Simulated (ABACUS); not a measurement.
**TiRe: band-structure run (part 1 of 2)**

The run: band-structure run of TiRe (P1, 2 atoms in the cell). Method and program: Kohn-Sham DFT of a periodic cell, SOGGA, spin-orbit coupling, PseudoDojo NC FR 0.4 PBE standard, no spin polarisation (ABACUS 3.10.1).

The structure derives from an entry of the Crystallography Open Database. It belongs to a series of runs on one base structure; here: bands on the converged density.

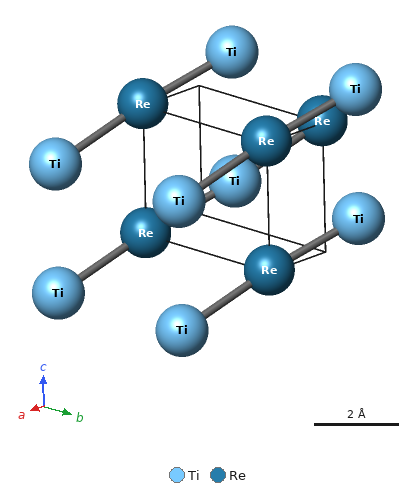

**Figure 1.** The structure (ball-and-stick view of the cell of the calculation, seen slightly off an axis; bonded neighbours outside the cell are drawn too).

**Key numbers**

| quantity | value |
| --- | --- |
| outcome | converged |
| space group (tolerance 0.01 Å) | P1 (1) |
| electrons treated | 27 |
| Fermi energy of the self-consistent step | 13.376 eV |
| hardware | 4 threads of AMD EPYC (Zen 3), 24 GiB of memory available, shared host |
| wall time | 2.6 s (CPU time 10 s) |
| peak memory | 0.52 GiB |

**Remarks**

Settings chosen away from the usual ones: bands on the converged density. Points of doubt noted for this run: home made orbitals.

**Input file**
```
INPUT_PARAMETERS
suffix              TiRe
calculation         nscf
basis_type          lcao
pseudo_dir          ./
orbital_dir         ./
symmetry            -1
dft_functional      GGA_X_SOGGA+GGA_C_PBE
ecutwfc             100.0
pseudo_rcut         10
nspin               4
nbands              40
ks_solver           genelpa
smearing_method     fd
smearing_sigma      0.00367493
scf_thr             1e-07
scf_nmax            100
mixing_type         broyden
mixing_beta         0.4
noncolin            0
lspinorb            1
init_chg            file
out_band            1
```

**File STRU**
```
ATOMIC_SPECIES
Ti 47.8670 Ti.upf
Re 186.2070 Re.upf

NUMERICAL_ORBITAL
Ti_confined-atom_7au_3s2p2d1f.orb
Re_confined-atom_7au_3s2p2d1f.orb

LATTICE_CONSTANT
7.4576047119

LATTICE_VECTORS
0.9979458315 0.0555481563 0.0319142573
0.0555481563 0.8537539758 -0.0847132181
0.0319142573 -0.0847132181 0.7944459016

ATOMIC_POSITIONS
Cartesian

Ti
0.0
1
0.5549338346 0.4217962274 0.3604024403 1 1 1

Re
0.0
1
1.0412642756 0.8998003617 -0.0423779306 1 1 1
```

**File KPT**
```
K_POINTS
11
Line
0.00000000 0.00000000 -0.50000000 10 // X
0.00000000 0.00000000 0.00000000 10 // G
-0.50000000 0.00000000 0.00000000 1 // Y
-0.50000000 0.00000000 -0.50000000 10 // L
0.00000000 0.00000000 0.00000000 10 // G
0.50000000 0.50000000 0.00000000 1 // Z
0.50000000 0.50000000 -0.50000000 10 // N
0.00000000 0.00000000 0.00000000 10 // G
0.00000000 0.50000000 0.00000000 1 // M
0.00000000 0.50000000 -0.50000000 10 // R
0.00000000 0.00000000 0.00000000 1 // G
```

Launch command:
```bash
OMP_NUM_THREADS=1 mpirun -np 4 abacus > log
```

**Output**
```
ABACUS v3.10.1

               Atomic-orbital Based Ab-initio Computation at UStc

 ------------------------------------------------------------------------------------

 READING GENERAL INFORMATION
                           global_out_dir = OUT.TiRe/
                           global_in_card = INPUT
                               pseudo_dir = ./
                              orbital_dir = ./
                                    DSIZE = 4
                                    GSIZE = 1

 READING UNITCELL INFORMATION
                                    ntype = 2
                  lattice constant (Bohr) = 7.4576
              lattice constant (Angstrom) = 3.94639

 READING ATOM TYPE 1
                               atom label = Ti
                      L=0, number of zeta = 3
                      L=1, number of zeta = 2
                      L=2, number of zeta = 2
                      L=3, number of zeta = 1
             number of atom for this type = 1
               magnetization of element 1 = [ 0, 0, 0 ]

 READING ATOM TYPE 2
                               atom label = Re
                      L=0, number of zeta = 3
                      L=1, number of zeta = 2
                      L=2, number of zeta = 2
                      L=3, number of zeta = 1
             number of atom for this type = 1
               magnetization of element 2 = [ 0, 0, 0 ]

                        TOTAL ATOM NUMBER = 2
CARTESIAN COORDINATES ( UNIT =       7.457604711900 Bohr ).
    atom                   x                   y                   z     mag                  vx                  vy                  vz
tauc_Ti1            0.5549338346        0.4217962274        0.3604024403  0.0000        0.0000000000        0.0000000000        0.0000000000
tauc_Re1            1.0412642756        0.8998003617       -0.0423779306  0.0000        0.0000000000        0.0000000000        0.0000000000

                          Volume (Bohr^3) = 276.266
                             Volume (A^3) = 40.9384

 Lattice vectors: (Cartesian coordinate: in unit of a_0)
            +0.997946          +0.0555482          +0.0319143
           +0.0555482           +0.853754          -0.0847132
           +0.0319143          -0.0847132           +0.794446
 Reciprocal vectors: (Cartesian coordinate: in unit of 2 pi/a_0)
             +1.00751          -0.0703117          -0.0479707
           -0.0703117            +1.18873           +0.129581
           -0.0479707           +0.129581            +1.27448
 The esolver type has been set to : ksdft_lcao

                PAO radial cut off (Bohr) = 10

 Read in pseudopotential file is Ti.upf
                     pseudopotential type = NC
          exchange-correlation functional = PBE
                 nonlocal core correction = 1
                        valence electrons = 12
                                     lmax = 2
                           number of zeta = 6
                     number of projectors = 10
                           L of projector = 0
                           L of projector = 0
                           L of projector = 1
                           L of projector = 1
                           L of projector = 1
                           L of projector = 1
                           L of projector = 2
                           L of projector = 2
                           L of projector = 2
                           L of projector = 2
 XC functional updated to : GGA_X_SOGGA+GGA_C_PBE
          exchange-correlation functional = GGA_X_SOGGA+GGA_C_PBE
                PAO radial cut off (Bohr) = 10

 Read in pseudopotential file is Re.upf
                     pseudopotential type = NC
          exchange-correlation functional = PBE
                 nonlocal core correction = 1
                        valence electrons = 15
                                     lmax = 3
                           number of zeta = 6
                     number of projectors = 14
                           L of projector = 0
                           L of projector = 0
                           L of projector = 1
                           L of projector = 1
                           L of projector = 1
                           L of projector = 1
                           L of projector = 2
                           L of projector = 2
                           L of projector = 2
                           L of projector = 2
                           L of projector = 3
                           L of projector = 3
                           L of projector = 3
                           L of projector = 3
 XC functional updated to : GGA_X_SOGGA+GGA_C_PBE
          exchange-correlation functional = GGA_X_SOGGA+GGA_C_PBE
     initial pseudo atomic orbital number = 40

 SETUP THE ELECTRONS NUMBER
            electron number of element Ti = 12
      total electron number of element Ti = 12
            electron number of element Re = 15
      total electron number of element Re = 15
            AUTOSET number of electrons:  = 27
                           occupied bands = 27
                                   NLOCAL = 104
                                   NBANDS = 40
                                   NBANDS = 40
                                   NLOCAL = 104

%%%%%%%%%%%%%%%%%%%%%%%%%%%%%%%%%%%%%%%%%%%%%%%%%%%%%%%%%%%%%%%%%%%%%%%%%%%%%%%%%%%%%%%%%%%%%%%%%%%%%%%%%%
 Warning: the number of valence electrons in pseudopotential > 4 for Ti: [Ar] 3d2 4s2
 Warning: the number of valence electrons in pseudopotential > 7 for Re: [Xe] 4f14 5d5 6s2
 Pseudopotentials with additional electrons can yield (more) accurate outcomes, but may be less efficient.
 If you're confident that your chosen pseudopotential is appropriate, you can safely ignore this warning.
%%%%%%%%%%%%%%%%%%%%%%%%%%%%%%%%%%%%%%%%%%%%%%%%%%%%%%%%%%%%%%%%%%%%%%%%%%%%%%%%%%%%%%%%%%%%%%%%%%%%%%%%%%

 SETUP THE PLANE WAVE BASIS
 energy cutoff for charge/potential (unit:Ry) = 400
            fft grid for charge/potential = [ 48, 45, 40 ]
                        fft grid division = [ 4, 5, 5 ]
        big fft grid for charge/potential = [ 12, 9, 8 ]
                                     nbxx = 216
                                     nrxx = 21600

 SETUP PLANE WAVES FOR CHARGE/POTENTIAL
                    number of plane waves = 37333
                         number of sticks = 1513

 PARALLEL PW FOR CHARGE/POTENTIAL
     PROC   COLUMNS(POT)             PW
        1            378           9333
        2            378           9333
        3            379           9334
        4            378           9333
 --------------- sum -------------------
        4           1513          37333
                            number of |g| = 8369
                                  max |g| = 563.471
                                  min |g| = 1.43481

----------- Double Check Mixing Parameters Begin ------------
mixing_type: broyden
mixing_beta: 0.4
mixing_gg0: 1
mixing_gg0_min: 0.1
mixing_beta_mag: 1.6
mixing_gg0_mag: 0
mixing_ndim: 8
----------- Double Check Mixing Parameters End ------------

 SETUP K-POINTS
                                    nspin = 4
                                   nkstot = 74
K-POINTS DIRECT COORDINATES
 KPOINTS    DIRECT_X    DIRECT_Y    DIRECT_Z  WEIGHT
       1  0.00000000  0.00000000 -0.50000000  1.0000
       2  0.00000000  0.00000000 -0.45000000  1.0000
       3  0.00000000  0.00000000 -0.40000000  1.0000
       4  0.00000000  0.00000000 -0.35000000  1.0000
       5  0.00000000  0.00000000 -0.30000000  1.0000
       6  0.00000000  0.00000000 -0.25000000  1.0000
       7  0.00000000  0.00000000 -0.20000000  1.0000
       8  0.00000000  0.00000000 -0.15000000  1.0000
       9  0.00000000  0.00000000 -0.10000000  1.0000
      10  0.00000000  0.00000000 -0.05000000  1.0000
      11  0.00000000  0.00000000  0.00000000  1.0000
      12 -0.05000000  0.00000000  0.00000000  1.0000
      13 -0.10000000  0.00000000  0.00000000  1.0000
      14 -0.15000000  0.00000000  0.00000000  1.0000
      15 -0.20000000  0.00000000  0.00000000  1.0000
      16 -0.25000000  0.00000000  0.00000000  1.0000
      17 -0.30000000  0.00000000  0.00000000  1.0000
      18 -0.35000000  0.00000000  0.00000000  1.0000
      19 -0.40000000  0.00000000  0.00000000  1.0000
      20 -0.45000000  0.00000000  0.00000000  1.0000
      21 -0.50000000  0.00000000  0.00000000  1.0000
      22 -0.50000000  0.00000000 -0.50000000  1.0000
      23 -0.45000000  0.00000000 -0.45000000  1.0000
      24 -0.40000000  0.00000000 -0.40000000  1.0000
      25 -0.35000000  0.00000000 -0.35000000  1.0000
      26 -0.30000000  0.00000000 -0.30000000  1.0000
      27 -0.25000000  0.00000000 -0.25000000  1.0000
      28 -0.20000000  0.00000000 -0.20000000  1.0000
      29 -0.15000000  0.00000000 -0.15000000  1.0000
      30 -0.10000000  0.00000000 -0.10000000  1.0000
[... 44 further k points ...]

           k-point number in this process = 74
       minimum distributed K point number = 74

[... K-POINTS CARTESIAN COORDINATES: 74 rows ...]

[... K-POINTS DIRECT COORDINATES: 74 rows ...]

 SETUP PLANE WAVES FOR WAVE FUNCTIONS
     energy cutoff for wavefunc (unit:Ry) = 100
              fft grid for wave functions = [ 48, 45, 40 ]
                    number of plane waves = 5825
                         number of sticks = 429

 PARALLEL PW FOR WAVE FUNCTIONS
     PROC   COLUMNS(POT)             PW
        1            108           1457
        2            107           1456
        3            107           1456
        4            107           1456
 --------------- sum -------------------
        4            429           5825

 SET NONLOCAL PSEUDOPOTENTIAL PROJECTORS
 SET NONLOCAL PSEUDOPOTENTIAL PROJECTORS
 max number of nonlocal projetors among all species is 14

 -------------------------------------------
 NONSELF-CONSISTENT
 -------------------------------------------

 SETUP SEARCHING RADIUS FOR PROGRAM TO SEARCH ADJACENT ATOMS
                  longest orb rcut (Bohr) = 7
   longest nonlocal projector rcut (Bohr) = 2.06
                     search radius (Bohr) = 18.1
              searching radius is (Bohr)) = 18.1
         searching radius unit is (Bohr)) = 7.46
                         PeriodicBoundary = 1
                        Radius(unit:lat0) = 2.43
                                   glayer = [ 4, 4, 5 ]
                             glayer_minus = [ 3, 3, 4 ]

Find the coordinate range of the input atom(unit:lat0).
                                  min_tau = [ -2.73, -2.64, -3.57 ]
                                  max_tau = [ 4.33, 3.97, 3.89 ]
                                BoxNumber = [ 7, 7, 9 ]

 SETUP EXTENDED REAL SPACE GRID FOR GRID INTEGRATION
                          real space grid = [ 48, 45, 40 ]
                 big cell numbers in grid = [ 12, 9, 8 ]
             meshcell numbers in big cell = [ 4, 5, 5 ]
                        extended fft grid = [ 12, 11, 10 ]
                dimension of extened grid = [ 37, 32, 29 ]
                            UnitCellTotal = 100
              Atom number in sub-FFT-grid = 2
    Local orbitals number in sub-FFT-grid = 104
                                ParaV.nnr = 112216
                                 init_chg = file
 try to read charge from file
 Read in the charge density: OUT.TiRe//TiRe-CHARGE-DENSITY.restart

 LCAO ALGORITHM --------------- ION=   1  ELEC=   1--------------------------------
[... levels at 74 k points of this process ...]

total magnetism (Bohr mag/cell)	1.46771e-13	9.17696e-14	1.97394e-14
       absolute magnetism (Bohr mag/cell) = 2.92999e-13

 Density error is 0.00000000000
```
